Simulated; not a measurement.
# Ca2CuO3: magnetic states, part 3 of 4

Aim: for Ca2CuO3, compare magnetic states.

DFT PBE+U, scalar-relativistic, plane waves, PAW.

## (5) Single point: total moment held at 2 μB

input.yaml

```yaml
crystal:
  lattice:
    - [3.262, 0.0, 0.0]
    - [0.0, 7.516, 0.0]
    - [1.631, 1.879, 6.144]
  atoms:
    - { symbol: Ca, position: [0.65, 0.075, 0.7] }
    - { symbol: Ca, position: [0.65, 0.575, 0.7] }
    - { symbol: Ca, position: [0.35, 0.425, 0.3] }
    - { symbol: Ca, position: [0.35, 0.925, 0.3] }
    - { symbol: Cu, position: [0.0, 0.25, 0.0], spin: 1.0 }
    - { symbol: Cu, position: [0.0, 0.75, 0.0], spin: 1.0 }
    - { symbol: O, position: [0.84, 0.17, 0.32] }
    - { symbol: O, position: [0.84, 0.67, 0.32] }
    - { symbol: O, position: [0.16, 0.33, 0.68] }
    - { symbol: O, position: [0.16, 0.83, 0.68] }
    - { symbol: O, position: [0.0, 0.0, 0.0] }
    - { symbol: O, position: [0.0, 0.5, 0.0] }
magnetization:
  spin_polarized: true
  initial_magnetization: 2
  spin_locking: { lock_magnetization: hard }
scf:
  occupations: { method: gaussian, width: 0.02 }
output:
  forces: true
  stress: true
  populations: true
  write_density: true
  write_potential: true
  elf: true
  volumetric_format: npy
hamiltonian:
  hubbard: { sites: [{ species: Cu, l: d, u_eff: 8.0 }] }
  xc: pbe
kpoints:
  mp_grid: { grid: [12, 6, 6] }
```

On the command line:

```sh
$ dft run input.yaml --threads 4 --pin off --max-ram 8192MiB --backend cpu --events-out ev --progress --plain --runs-dir out
```

Output:

```text
Warning: crystal.symmetry: narrowed to the stabiliser of the k-point mesh — unitary ops 8 → 4; excluded 4 operations that carry a point of the 12×6×6 mesh (shift [0, 0, 0]) off the mesh (the run samples exactly the mesh kpoints.mp_grid names, as under crystal.symmetry.detect: false, and its converged state has the mesh's symmetry, not the crystal's; ε∞, the Born charges and the force constants of a linear response (`dielectric:` by the response, `phonons.method: dfpt`) are averaged over those of the crystal's operations that the state keeps within a tolerance, where `mesh_tensors`, `unaveraged_element` or `gamma_mean_max_change_ev_ang2` stands beside them; a row that `dielectric.field_direction` solves alone is averaged likewise, with nothing beside; a Γ-centred mesh of equal divisions is mapped onto itself by every operation and keeps the whole group, as does a half-shifted one under kpoints.further_shifts: images)
Warning: output.stress: scf.convergence.dr2_threshold = 1e-7 eV (the SCF's general default) is looser than the 1.2e-9 eV advised for a printed stress (1e-10 eV for each atom of the cell: 12). What an SCF threshold leaves in a stress goes as its square root, and in the free energy as the threshold itself, and one threshold admits the most on a small cell: of the crystals measured, under no hybrid functional and no lock of the moments, on runs that ended without the residual-converged pass, on stresses that held no estimate of that error, the worst erred by over 100 MPa in a component at 1e-7 eV an atom and by under 5 at 1e-10. Set scf.convergence.dr2_threshold to 1.2e-9 eV or tighter. The threshold is an SCF's pass mark: one that does not reach it within its budget of iterations ends unconverged, or closes short of it on a stop that the run arms, and scf.convergence.dr2_threshold's page says what that costs each kind of run
Warning: RAYON_NUM_THREADS=4 ignored (pool sized by the plan → 4); use --threads N
Ca: projections on atomic orbitals take those of the free atom [Ne] 3s2 3p6 4s2, of charge +0.00 (hamiltonian.pseudopotentials.projection_atoms); the dataset's partial waves leave at most 2.9e-7 of an orbital's norm unspanned inside its sphere
Cu: projections on atomic orbitals take those of the free atom [Ne] 3s2 3p6 3d10 4s1, of charge +0.00 (hamiltonian.pseudopotentials.projection_atoms); the dataset's partial waves leave at most 2.0e-6 of an orbital's norm unspanned inside its sphere
O: projections on atomic orbitals take those of the free atom [He] 2s2 2p4, of charge +0.00 (hamiltonian.pseudopotentials.projection_atoms); the dataset's partial waves leave at most 1.9e-8 of an orbital's norm unspanned inside its sphere
[... 10 set-up lines as earlier in the session ...]
Crystal: 12 atoms, lattice volume = 150.634 Å³
Basis set: ecut = 420 eV, 2939 PW (Γ), exchange–correlation on 48×108×90 points (8 copies of the dense FFT grid, shifted against one another)
Bands: 70, of which v1, the nominal top of the filled ones, is band 57 counted from 1 (56 counted from 0)
Symmetry: 4 space group operations
k-points: 220 of 432
[... 8 set-up lines as earlier in the session ...]
Starting moments: Σ|m| = 2 μB on 2 of 12 sites
[... 2 set-up lines as earlier in the session ...]
SCF iter   1: F=—  HF=-23933.134635 eV  |F-HF|=—  |Δ(HF+E_count)|=         —  Δρ=5.65e-2 (↑5.65e-2 ↓5.49e-2)  dr2=1.83e1  dr2_m=9.21e-1  M=2.000 μB ∫|m|=2.043 μB  β_m=0.30  ethr=3.10e-3  ⟨swp⟩=9.0  Hψ=143935  notcnv=0  defer=260
preconditioner: auto → Kerker (q_TF=auto, 2.604 Å⁻¹)  [metal: Δε(μ)=0.007 eV  Ē_g=13.766 eV  σ=0.020 eV  W_gap=0.19  n_scr=48 (ndim 8)  ℏωp=28.7 eV  f_vac=0.000  D(μ)=2.59/eV (n_scr^D=12)]
spin=Collinear: Kerker preconditioning applied to the charge; magnetization (m = ρ↑ − ρ↓) channel mixes plain (no charge-response kernel on spin).
SCF iter   2: F=—  HF=-23931.323144 eV  |F-HF|=—  |Δ(HF+E_count)|=    1.81e0  Δρ=3.20e-2 (↑3.20e-2 ↓3.14e-2)  dr2=7.43e0  dr2_m=3.85e-1  M=2.000 μB ∫|m|=2.061 μB  β_m=0.51  ethr=3.10e-3  ⟨swp⟩=3.0  Hψ=51704  notcnv=0  defer=3162
preconditioner: auto → Resta (q_TF=auto, 2.604 Å⁻¹)  ε∞=5.1  [insulator: Δε(μ)=0.107 eV  Ē_g=14.201 eV  σ=0.020 eV  W_gap=1.00  n_scr=48 (ndim 8)  ℏωp=28.7 eV  f_vac=0.000  D(μ)=0.00/eV (n_scr^D=0)  ε∞_Penn≈5.1]
spin=Collinear: Resta preconditioning applied to the charge; magnetization (m = ρ↑ − ρ↓) channel mixes plain (no charge-response kernel on spin).
SCF iter   3: F=—  HF=-23930.649597 eV  |F-HF|=—  |Δ(HF+E_count)|=   6.74e-1  Δρ=1.45e-2 (↑1.16e-2 ↓1.45e-2)  dr2=2.03e0  dr2_m=1.78e-2  M=2.000 μB ∫|m|=2.107 μB  β_m=0.63  ethr=3.10e-3  ⟨swp⟩=4.5  Hψ=67702  notcnv=0  defer=3127
SCF iter   4: F=—  HF=-23930.170356 eV  |F-HF|=—  |Δ(HF+E_count)|=   4.79e-1  Δρ=7.28e-3 (↑7.28e-3 ↓5.62e-3)  dr2=1.50e-1  dr2_m=4.54e-3  M=2.000 μB ∫|m|=2.136 μB  β_m=0.70  ethr=1.78e-3  ⟨swp⟩=3.6  Hψ=52409  notcnv=0  defer=3425
SCF iter   5: F=—  HF=-23930.194618 eV  |F-HF|=—  |Δ(HF+E_count)|=   2.43e-2  Δρ=4.23e-3 (↑2.69e-3 ↓4.23e-3)  dr2=8.38e-2  dr2_m=1.52e-3  M=2.000 μB ∫|m|=2.138 μB  β_m=0.65  ethr=1.32e-4  ⟨swp⟩=2.8  Hψ=63826  notcnv=0  defer=3421
SCF iter   6: F=—  HF=-23930.181342 eV  |F-HF|=—  |Δ(HF+E_count)|=   1.33e-2  Δρ=4.93e-3 (↑1.72e-3 ↓4.93e-3)  dr2=4.03e-2  dr2_m=4.37e-3  M=2.000 μB ∫|m|=2.128 μB  β_m=0.81  ethr=7.35e-5  ⟨swp⟩=3.5  Hψ=57164  notcnv=0  defer=3421
SCF iter   7: F=—  HF=-23930.187300 eV  |F-HF|=—  |Δ(HF+E_count)|=   5.96e-3  Δρ=3.08e-3 (↑2.69e-3 ↓3.08e-3)  dr2=3.80e-2  dr2_m=5.52e-4  M=2.000 μB ∫|m|=2.132 μB  β_m=0.65  ethr=3.54e-5  ⟨swp⟩=2.9  Hψ=53535  notcnv=0  defer=3429
SCF iter   8: F=—  HF=-23930.180992 eV  |F-HF|=—  |Δ(HF+E_count)|=   6.31e-3  Δρ=6.17e-4 (↑4.52e-4 ↓6.17e-4)  dr2=1.47e-3  dr2_m=6.39e-5  M=2.000 μB ∫|m|=2.134 μB  β_m=0.72  ethr=3.33e-5  ⟨swp⟩=2.9  Hψ=42559  notcnv=0  defer=3429
SCF iter   9: F=—  HF=-23930.180836 eV  |F-HF|=—  |Δ(HF+E_count)|=   1.55e-4  Δρ=2.18e-4 (↑1.41e-4 ↓2.18e-4)  dr2=1.37e-4  dr2_m=1.54e-5  M=2.000 μB ∫|m|=2.135 μB  β_m=0.86  ethr=1.29e-6  ⟨swp⟩=2.0  Hψ=39864  notcnv=0  defer=3429
SCF iter  10: F=—  HF=-23930.180891 eV  |F-HF|=—  |Δ(HF+E_count)|=   5.43e-5  Δρ=1.19e-4 (↑2.05e-5 ↓1.19e-4)  dr2=1.99e-5  dr2_m=3.88e-6  M=2.000 μB ∫|m|=2.136 μB  β_m=0.93  ethr=1.20e-7  ⟨swp⟩=2.0  Hψ=44744  notcnv=0  defer=3429
SCF iter  11: F=—  HF=-23930.180895 eV  |F-HF|=—  |Δ(HF+E_count)|=   4.17e-6  Δρ=3.03e-5 (↑8.32e-6 ↓3.03e-5)  dr2=1.43e-6  dr2_m=2.34e-7  M=2.000 μB ∫|m|=2.137 μB  β_m=0.96  ethr=1.75e-8  ⟨swp⟩=2.0  Hψ=38622  notcnv=0  defer=3429
SCF iter  12: F=-23930.180895 eV  HF=-23930.180895 eV  |F-HF|=3.60e-9  |Δ(HF+E_count)|=   1.31e-7  Δρ=2.37e-6 (↑1.97e-6 ↓2.37e-6)  dr2=1.88e-8  dr2_m=1.47e-9  M=2.000 μB ∫|m|=2.137 μB  ethr=8.77e-11  ⟨swp⟩=16.3  Hψ=257104  notcnv=0
SCF 1 converged in 12 iterations: F = -23930.180895 eV  dr2 = 1.88e-8
SCF converged after 12 iterations
Stability checked in part: among states of this total moment the steps that led to this state did not find it unstable. No probe was made; neither looks for a lower state of another moment (fixed_total_moment; see scf.lower_state_search)
Magnetization: 2.0000 μB (58.0000 up, 56.0000 down)
Absolute magnetization: 2.1151 μB (∫|ρ↑−ρ↓|, with the PAW one-centre terms)
Spin contamination: 0.0031 ħ² per cell (⟨S²⟩ above its minimum at these occupations)
Per-site moments (μB) at R_I (Å): [(0.0022453906771164696, 0.963072), (0.0022453906771163017, 0.963072), (0.002245390677116517, 0.9630720000000003), (0.0022453906771163702, 0.9630720000000003), (0.6145089550657533, 0.7750875), (0.614508955065754, 0.7750874999999998), (0.10383544455819024, 0.8110080000000001), (0.10383544455819009, 0.8110080000000001), (0.10383544455819016, 0.811008), (0.10383544455819016, 0.811008), (0.12820231119974906, 0.7750874999999998), (0.1282023111997491, 0.7750875)]
Free energy (F): -23930.180895 eV
Harris-Foulkes:  -23930.180895 eV  (|F-HF|=3.60e-9)
Internal energy: -23930.180895 eV  (E = F + TS)
E sigma→0 (E₀):  -23930.180895 eV
Fermi energy:    9.738943 (↑ 10.621405, ↓ 9.338510) eV
--- Per-component energies (eV) ---
  E_band       = -1392.464130
  E_kinetic    = 2768.584663
  E_local      = -15595.304305  (includes V_loc(G=0)·N_el)
  E_nonlocal   = 1317.401501
  E_hartree    = 6517.614595
  E_xc         = -1178.201557
  E_vxc        = -1490.775003  (∫ρ·V_xc dr)
  E_hubbard    = 2.476858  (on-site DFT+U / exact-exchange correction)
  E_vhub       = -69.956693  (the Hubbard potential's part of the band-sum identity)
  E_paw        = -7698.349711  (= ΣΔE_a)
  E_vpaw       = -1357.656731  (= ΣTr[D̂ρ^β])
  E_aug_tail   = 0.015204  (compensation charges beyond the density's cutoff)
  E_ewald      = -10064.418144
  E_smearing   = -0.000000  (= −TS)
  E_closure    = -0.000000  (closes the sum)
  Σ components = -23930.180895   (vs F -23930.180895, Δ=0.00e0)
--- Forces (eV/Å), atoms counted from 1 ---
  atom   1  Ca    -0.00000001    -0.00000026    -0.07689863
  atom   2  Ca    -0.00000001    -0.00000026    -0.07689863
  atom   3  Ca     0.00000001     0.00000026     0.07689863
  atom   4  Ca     0.00000001     0.00000026     0.07689863
  atom   5  Cu     0.00000000     0.00000000     0.00000000
  atom   6  Cu     0.00000000     0.00000000     0.00000000
  atom   7  O      0.00000304     0.00000291     0.57141455
  atom   8  O      0.00000304     0.00000291     0.57141455
  atom   9  O     -0.00000304    -0.00000291    -0.57141455
  atom  10  O     -0.00000304    -0.00000291    -0.57141455
  atom  11  O      0.00000000     0.00000000    -0.00000000
  atom  12  O      0.00000000     0.00000000    -0.00000000
  max |Σ_I F_I| component: 2.22e-16 eV/Å
--- Stress (GPa, compression-positive) ---
        1.386630       0.000021       0.000061
        0.000021       5.909381       0.000064
        0.000061       0.000063       4.902024
  P = ⅓ Tr σ = 4.0660 GPa (40.660 kbar)
--- Band table (eV; the first three rows and the last of 440) ---
  k-point 0 ↑: bands = ["-103.3950", "-103.3949", "-61.0968", "-61.0966", "-61.0091", "-61.0091", "-60.1375", "-60.1375", "-29.1412", "-29.1048", "-29.1032", "-29.0847", "-10.7821", "-10.7714", "-10.7230", "-10.3365", "-10.1776", "-10.1552", "-10.1176", "-10.0706", "-10.0044", "-9.9620", "-9.9457", "-9.9447", "-8.3627", "-7.5661", "-7.0042", "-6.9054", "-6.6491", "-6.3863", "0.7181", "1.9889", "2.2897", "2.5658", "2.5691", "2.6811", "2.9023", "2.9320", "2.9665", "2.9679", "4.1615", "5.3628", "5.9359", "6.3440", "6.6541", "6.8432", "7.0918", "7.1813", "7.8220", "7.9728", "8.0720", "8.1922", "8.2386", "8.4914", "8.5007", "8.5211", "8.6057", "9.5104", "11.9568", "13.5185", "13.9909", "14.8268", "14.8634", "15.4097", "15.4995", "15.6183", "15.7624", "15.9330", "16.1754", "16.2597"]
  k-point 1 ↑: bands = ["-103.3950", "-103.3949", "-61.0968", "-61.0966", "-61.0091", "-61.0091", "-60.1375", "-60.1375", "-29.1393", "-29.1049", "-29.1031", "-29.0866", "-10.8061", "-10.7420", "-10.6906", "-10.3495", "-10.2105", "-10.1787", "-10.1129", "-10.0694", "-10.0079", "-9.9620", "-9.9447", "-9.9421", "-8.2832", "-7.5701", "-7.0599", "-6.9098", "-6.6285", "-6.4033", "0.7183", "1.9909", "2.3074", "2.5645", "2.5691", "2.6799", "2.9023", "2.9312", "2.9620", "2.9666", "4.1591", "5.3677", "5.9642", "6.2950", "6.7665", "6.8784", "7.0346", "7.1923", "7.8089", "7.9767", "8.0287", "8.1209", "8.2024", "8.4115", "8.4769", "8.5253", "8.6818", "9.4955", "12.1841", "13.4049", "14.2313", "14.7309", "14.9697", "15.3627", "15.4474", "15.5043", "15.7684", "16.0108", "16.0467", "16.3539"]
  k-point 2 ↑: bands = ["-103.3950", "-103.3949", "-61.0968", "-61.0966", "-61.0091", "-61.0091", "-60.1375", "-60.1375", "-29.1351", "-29.1049", "-29.1031", "-29.0907", "-10.8061", "-10.6906", "-10.6661", "-10.3495", "-10.3316", "-10.1808", "-10.1129", "-10.0671", "-10.0140", "-9.9620", "-9.9447", "-9.9358", "-8.1214", "-7.5701", "-7.1313", "-6.9681", "-6.6285", "-6.4033", "0.7183", "1.9909", "2.3423", "2.5619", "2.5691", "2.6799", "2.9023", "2.9295", "2.9528", "2.9666", "4.1591", "5.3778", "6.0098", "6.2950", "6.7665", "7.0148", "7.0346", "7.2142", "7.6753", "7.8089", "7.9860", "8.1209", "8.2024", "8.3153", "8.4467", "8.5253", "8.7515", "9.4955", "12.4995", "13.5752", "14.5817", "14.7309", "14.9697", "15.0692", "15.2846", "15.4474", "15.7684", "15.8973", "16.0108", "16.4994"]
  k-point 219 ↓: bands = ["-102.5617", "-102.5617", "-60.0230", "-60.0230", "-59.9588", "-59.9588", "-59.8428", "-59.8428", "-29.0605", "-29.0605", "-29.0542", "-29.0542", "-10.7809", "-10.7809", "-10.6024", "-10.6024", "-10.2308", "-10.2308", "-10.1479", "-10.1479", "-10.1226", "-10.1226", "-10.1068", "-10.1068", "-7.4764", "-7.4764", "-6.5623", "-6.5623", "-6.4483", "-6.4483", "2.5540", "2.5540", "2.7699", "2.7699", "2.9849", "2.9849", "3.4193", "3.4193", "5.3633", "5.3633", "6.0218", "6.0218", "6.3838", "6.3838", "6.7200", "6.7200", "7.1836", "7.1836", "7.2963", "7.2963", "7.7413", "7.7413", "7.8365", "7.8365", "8.4103", "8.4103", "11.2512", "11.2512", "12.6140", "12.6140", "14.9893", "14.9893", "15.6074", "15.6074", "16.6338", "16.6338", "16.9253", "16.9253", "17.0826", "17.0826"]
Occupation matrices written to <dir>
--- Löwdin populations: 12 sites ---
  site symbol       q [e]    m [muB]
     0     Ca      8.3472    -0.0003
     1     Ca      8.3472    -0.0003
     2     Ca      8.3472    -0.0003
     3     Ca      8.3472    -0.0003
     4     Cu     17.9803     0.5571
     5     Cu     17.9803     0.5571
     6      O      7.2155     0.1321
     7      O      7.2155     0.1321
     8      O      7.2155     0.1321
     9      O      7.2155     0.1321
    10      O      7.1577     0.1743
    11      O      7.1577     0.1743
  spilling = 0.012923 (of n_electrons = 114.000000)
```

Wall time 91 s (4 threads of Intel Xeon 6975P-C (Granite Rapids), shared host); peak memory 3.8 GiB.

Site by site:

| atom | moment in the atom's sphere (μB) | Löwdin electrons |
| --- | --- | --- |
| Ca1 | 0.00 | 8.35 |
| Ca2 | 0.00 | 8.35 |
| Ca3 | 0.00 | 8.35 |
| Ca4 | 0.00 | 8.35 |
| Cu5 | 0.61 | 17.98 |
| Cu6 | 0.61 | 17.98 |
| O7 | 0.10 | 7.22 |
| O8 | 0.10 | 7.22 |
| O9 | 0.10 | 7.22 |
| O10 | 0.10 | 7.22 |
| O11 | 0.13 | 7.16 |
| O12 | 0.13 | 7.16 |

The Löwdin counts miss 1.47 of the 114 electrons, which the atomic orbitals do not span, so they are no charges.

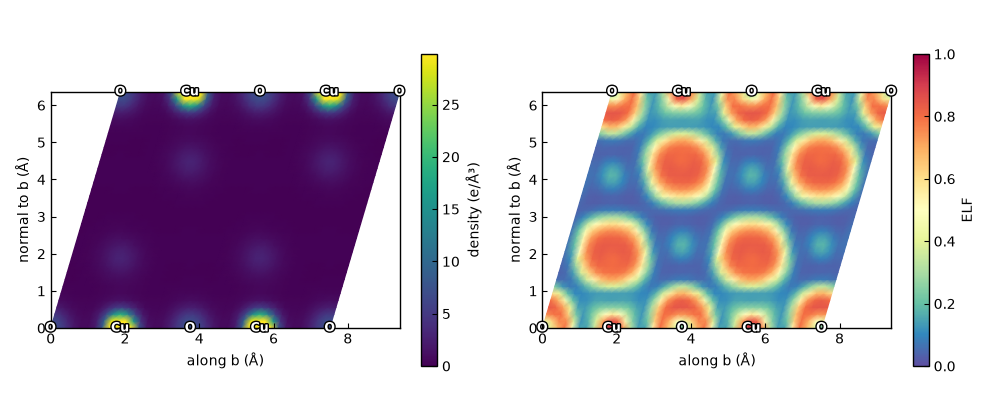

Density (left) and ELF (right) in a lattice plane of the grid's cell (edges 7.52 and 6.63 Å, at 0.000 of the third edge), which holds Cu and O. Only atoms in the plane are labelled; the density scale stops at 29.83 e/Å³. Both are smooth fields of the valence electrons: close to the nuclei they are not physical.

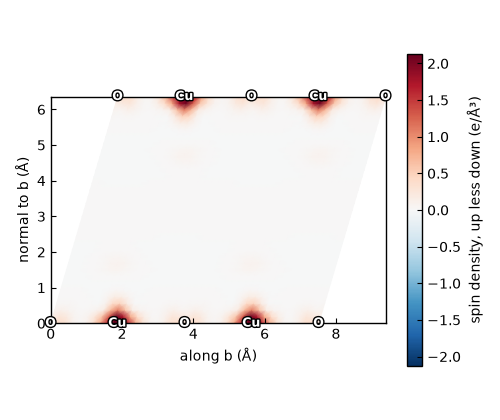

Spin density in a lattice plane of the grid's cell (edges 7.52 and 6.63 Å, at 0.000 of the third edge), which holds Cu and O.

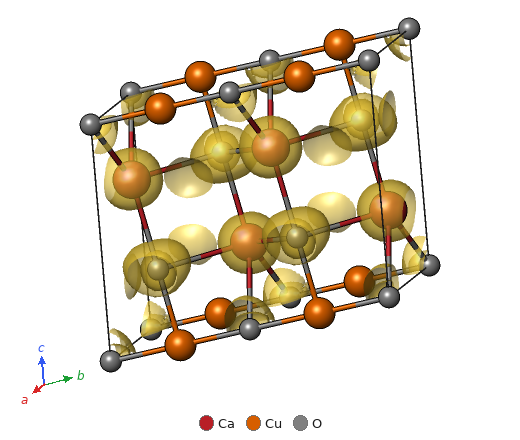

Surface of ELF = 0.78, drawn in one cell.

Maxima of ELF outside the ion cores: 0.85 in the shell around O, 0.6 Å from O; 0.84 beside O, off the lines to its neighbours, 0.7 Å from O.

## (6) Single point: moments +−, mesh 4×2×2

input.yaml: that of step 5 with these lines changed.

```diff
@@ -11,3 +11,3 @@
     - { symbol: Cu, position: [0.0, 0.25, 0.0], spin: 1.0 }
-    - { symbol: Cu, position: [0.0, 0.75, 0.0], spin: 1.0 }
+    - { symbol: Cu, position: [0.0, 0.75, 0.0], spin: -1.0 }
     - { symbol: O, position: [0.84, 0.17, 0.32] }
@@ -20,4 +20,2 @@
   spin_polarized: true
-  initial_magnetization: 2
-  spin_locking: { lock_magnetization: hard }
 scf:
@@ -28,6 +26,2 @@
   populations: true
-  write_density: true
-  write_potential: true
-  elf: true
-  volumetric_format: npy
 hamiltonian:
@@ -36,2 +30,2 @@
 kpoints:
-  mp_grid: { grid: [12, 6, 6] }
+  mp_grid: { grid: [4, 2, 2] }
```

On the command line:

```sh
$ dft run input.yaml --threads 4 --pin off --max-ram 8192MiB --backend cpu --events-out ev --progress --plain --runs-dir out
```

Output, shortened:

```text
Warning: crystal.symmetry: narrowed to the stabiliser of the k-point mesh — unitary ops 4 → 2, anti-unitary 4 → 2; excluded 4 operations that carry a point of the 4×2×2 mesh (shift [0, 0, 0]) off the mesh (the run samples exactly the mesh kpoints.mp_grid names, as under [...]
Warning: RAYON_NUM_THREADS=4 ignored (pool sized by the plan → 4); use --threads N
Ca: projections on atomic orbitals take those of the free atom [Ne] 3s2 3p6 4s2, of charge +0.00 (hamiltonian.pseudopotentials.projection_atoms); the dataset's partial waves leave at most 2.9e-7 of an orbital's norm unspanned inside its sphere
[...]
  P = ⅓ Tr σ = 3.6405 GPa (36.405 kbar)
--- Band table (eV; the first three rows and the last of 24) ---
[...]
Occupation matrices written to <dir>
--- Löwdin populations: 12 sites ---
  site symbol       q [e]    m [muB]
     0     Ca      8.3441     0.0020
     1     Ca      8.3441    -0.0020
     2     Ca      8.3441     0.0020
     3     Ca      8.3441    -0.0020
     4     Cu     18.0445     0.4455
     5     Cu     18.0445    -0.4455
     6      O      7.2044     0.1083
     7      O      7.2044    -0.1083
     8      O      7.2044     0.1083
     9      O      7.2044    -0.1083
    10      O      7.1349     0.0000
    11      O      7.1349     0.0000
  spilling = 0.012693 (of n_electrons = 114.000000)
```

Wall time 6.8 s (4 threads of Intel Xeon 6975P-C (Granite Rapids), shared host); peak memory 0.74 GiB.

Site by site:

| atom | moment in the atom's sphere (μB) | Löwdin electrons |
| --- | --- | --- |
| Ca1 | 0.00 | 8.34 |
| Ca2 | 0.00 | 8.34 |
| Ca3 | 0.00 | 8.34 |
| Ca4 | 0.00 | 8.34 |
| Cu5 | 0.51 | 18.04 |
| Cu6 | -0.51 | 18.04 |
| O7 | 0.08 | 7.20 |
| O8 | -0.08 | 7.20 |
| O9 | 0.08 | 7.20 |
| O10 | -0.08 | 7.20 |
| O11 | 0.00 | 7.13 |
| O12 | 0.00 | 7.13 |

The Löwdin counts miss 1.45 of the 114 electrons, which the atomic orbitals do not span, so they are no charges.

## (7) Single point: total moment held at 2 μB

input.yaml: that of step 6 with these lines changed.

```diff
@@ -11,3 +11,3 @@
     - { symbol: Cu, position: [0.0, 0.25, 0.0], spin: 1.0 }
-    - { symbol: Cu, position: [0.0, 0.75, 0.0], spin: -1.0 }
+    - { symbol: Cu, position: [0.0, 0.75, 0.0], spin: 1.0 }
     - { symbol: O, position: [0.84, 0.17, 0.32] }
@@ -20,2 +20,4 @@
   spin_polarized: true
+  initial_magnetization: 2
+  spin_locking: { lock_magnetization: hard }
 scf:
```

On the command line:

```sh
$ dft run input.yaml --threads 4 --pin off --max-ram 8192MiB --backend cpu --events-out ev --progress --plain --runs-dir out
```

Output, shortened:

```text
[...]
SCF converged after 14 iterations
Stability checked in part: among states of this total moment the steps that led to this state did not find it unstable. No probe was made; neither looks for a lower state of another moment (fixed_total_moment; see scf.lower_state_search)
[...]
  site symbol       q [e]    m [muB]
     0     Ca      8.3466    -0.0002
     1     Ca      8.3466    -0.0002
     2     Ca      8.3466    -0.0002
     3     Ca      8.3466    -0.0002
     4     Cu     17.9744     0.5643
     5     Cu     17.9744     0.5643
     6      O      7.2167     0.1311
     7      O      7.2167     0.1311
     8      O      7.2167     0.1311
     9      O      7.2167     0.1311
    10      O      7.1615     0.1688
    11      O      7.1615     0.1688
  spilling = 0.012939 (of n_electrons = 114.000000)
```

Wall time 9.1 s (4 threads of Intel Xeon 6975P-C (Granite Rapids), shared host); peak memory 0.8 GiB.

Site by site:

| atom | moment in the atom's sphere (μB) | Löwdin electrons |
| --- | --- | --- |
| Ca1 | 0.00 | 8.35 |
| Ca2 | 0.00 | 8.35 |
| Ca3 | 0.00 | 8.35 |
| Ca4 | 0.00 | 8.35 |
| Cu5 | 0.62 | 17.97 |
| Cu6 | 0.62 | 17.97 |
| O7 | 0.10 | 7.22 |
| O8 | 0.10 | 7.22 |
| O9 | 0.10 | 7.22 |
| O10 | 0.10 | 7.22 |
| O11 | 0.12 | 7.16 |
| O12 | 0.12 | 7.16 |

The Löwdin counts miss 1.48 of the 114 electrons, which the atomic orbitals do not span, so they are no charges.

(Continued in part 4 of 4.)
